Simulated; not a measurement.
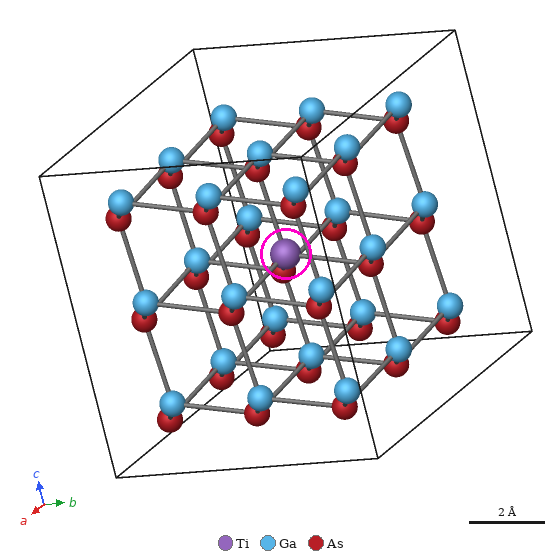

The crystal in a ball-and-stick representation, seen slightly off an axis. The frame is the supercell; atoms at its boundary are shown with their periodic copies. The host is GaAs, in a cell of 54 sites, and the cell carries a charge of +1. A ring marks the defect's site.

What kind of defect was put in?

Titanium on a gallium site (a substitutional impurity). It is bonded to four As in a tetrahedral arrangement at about 2.4 Å.

Run with DFT LDA, scalar-relativistic, plane waves, PAW and these settings: cutoff 420 eV, k-points on a 2×2×2 grid, Gaussian smearing of 0.02 eV, collinear spins.

Is there a net moment in the defective cell?

No net moment in this solution.

The atoms were relaxed in the host's cell with DFT LDA, scalar-relativistic, plane waves, PAW.

Time and hardware: the LDA relaxation behind this (54 atoms in its input) needed 4.5 min (wall time) on 8 threads of Intel Xeon 6975P-C (Granite Rapids), with a peak memory of 15 GiB. The machine was shared with other jobs. The program was a development build.
